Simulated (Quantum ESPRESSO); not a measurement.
**A series of single points on Ni**

System: Ni (Fm-3m, 1 atom in the cell).
Method: Kohn-Sham DFT of a periodic cell, PBEsol with rVV10, PseudoDojo 0.4.1 SR PBEsol standard, spin-polarised (Quantum ESPRESSO 7.5).

The 7 runs differ only in the geometry, by an even scaling of the cell at fixed fractional positions. The structure derives from a Materials Project entry.

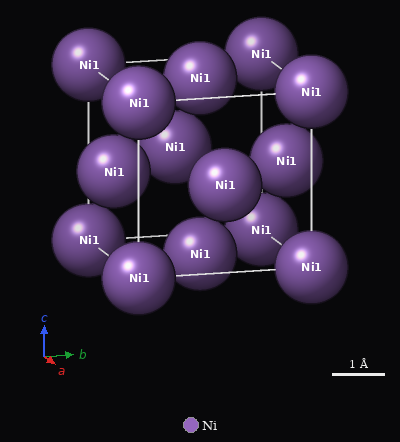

Figure 1. The structure of run 4 (spheres-only view of the cell 4 times as large as that of the calculation, set on its symmetry axes, seen slightly off an axis; atoms are numbered from 1 in the order of the input). An atom can appear more than once, as a periodic image.

**Input of run 4**
```
&CONTROL
  calculation = 'scf'
  prefix = 'pwscf'
  outdir = './tmp'
  pseudo_dir = './pseudo'
  tprnfor = .true.
  tstress = .true.
  disk_io = 'nowf'
/
&SYSTEM
  ibrav = 0
  nat = 1
  ntyp = 1
  ecutwfc = 98
  nbnd = 18
  input_dft = 'sla+pw+psx+psc+vv10'
  occupations = 'smearing'
  smearing = 'fd'
  degauss = 0.00367493
  nspin = 2
  starting_magnetization(1) = 0.0556
/
&ELECTRONS
  conv_thr = 2d-10
  electron_maxstep = 120
  mixing_beta = 0.3
/
ATOMIC_SPECIES
Ni    58.6934 Ni.upf
CELL_PARAMETERS angstrom
   0.0000000000    1.7375729330    1.7375729330
   1.7375729330    0.0000000000    1.7375729330
   1.7375729330    1.7375729330    0.0000000000
ATOMIC_POSITIONS crystal
Ni     0.0000000000    0.0000000000    0.0000000000
K_POINTS automatic
13 13 13 0 0 0
```

Command:
```bash
OMP_NUM_THREADS=1 pw.x -in pw.in > pw.out
```

Lattice vectors (Å) and fractional positions of run 4:
```
   0.000000    1.737573    1.737573
   1.737573    0.000000    1.737573
   1.737573    1.737573    0.000000
Ni  0.000000  0.000000  0.000000
```

Run 5 differs from it as follows:
```diff
-   0.0000000000    1.7375729330    1.7375729330
-   1.7375729330    0.0000000000    1.7375729330
-   1.7375729330    1.7375729330    0.0000000000
+   0.0000000000    1.7490803739    1.7490803739
+   1.7490803739    0.0000000000    1.7490803739
+   1.7490803739    1.7490803739    0.0000000000
```

**Results, with one run withheld**

```csv
run,volume per atom (Å³),"free energy per atom, from the lowest run given (meV)",pressure (GPa)
1,9.862,5.62,7.17
2,10.072,0.00,1.46
3,10.282,1.42,−3.61
4,10.492,9.10,−8.10
5,10.702,?,?
6,10.912,40.42,−15.59
7,11.122,62.87,−18.70
```

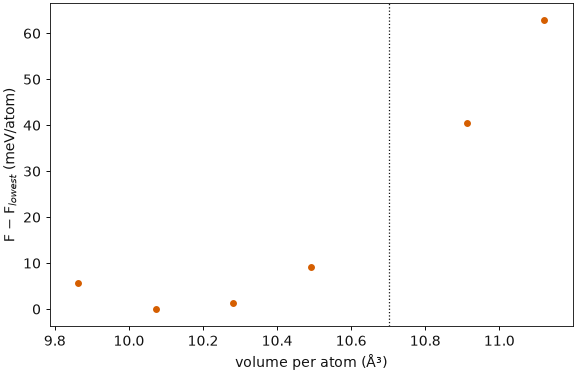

Figure 2. Free energy per atom of the runs given; the dotted line marks run 5.

What should run 5 give?

A cubic polynomial in V^(−2/3) (the Birch–Murnaghan form), fitted to the 6 runs given, misses them by under 0.01 meV per atom. With x = V^(−2/3) − 0.20933 Å⁻², it reads F = 6.7117 − 3277.2 x + 3.8083e+05 x² + 7.7519e+05 x³ (meV per atom). At run 5 it gives 22.31 meV per atom, and the run itself gives 22.31. The slope of the fit gives a pressure −dF/dV of −12.02 GPa there, and the run prints −12.09 GPa. The two needn't agree exactly: the fit is approximate, and the printed stress is taken on a finite basis. The fit has its minimum at 10.131 Å³ per atom, where V d²F/dV² gives 251 GPa: the bulk modulus at this level, since symmetry fixes the shape and the positions.

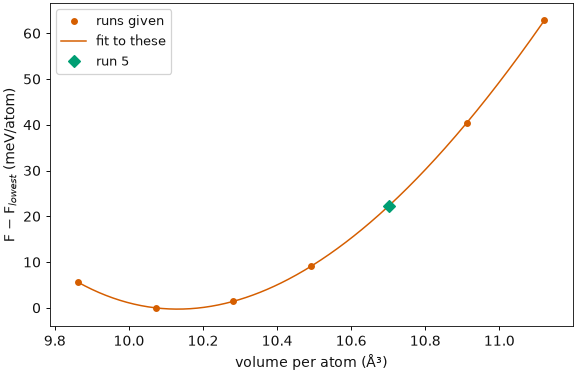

Figure 3. The fit and the withheld run.

**Some lines of the output (run 5)**
```
[...]
     number of k points=    84  Fermi-Dirac smearing, width (Ry)=  0.0037
     total energy              =    -335.18401803 Ry
     total energy              =    -335.18508533 Ry
     total energy              =    -335.18535945 Ry
     total energy              =    -335.18538886 Ry
     total energy              =    -335.18539336 Ry
     total energy              =    -335.18539393 Ry
     total energy              =    -335.18539429 Ry
     total energy              =    -335.18539430 Ry
     the Fermi energy is    18.7688 ev
!    total energy              =    -335.18539430 Ry
     The total energy is F=E-TS. E is the sum of the following terms:
     Computing stress (Cartesian axis) and pressure
          total   stress  (Ry/bohr**3)                   (kbar)     P=     -120.85
```

Notes: Further notes kept with the run: rVV10 parameter b fitted to another functional. Points of doubt noted for this run: rvv10 parameter b fitted to another functional.

Timing: 7 timed runs behind this took 23 to 27 s of wall time each (median 24 s), on one thread of Intel Xeon 6985P-C (Granite Rapids). The hosts were shared with other jobs.
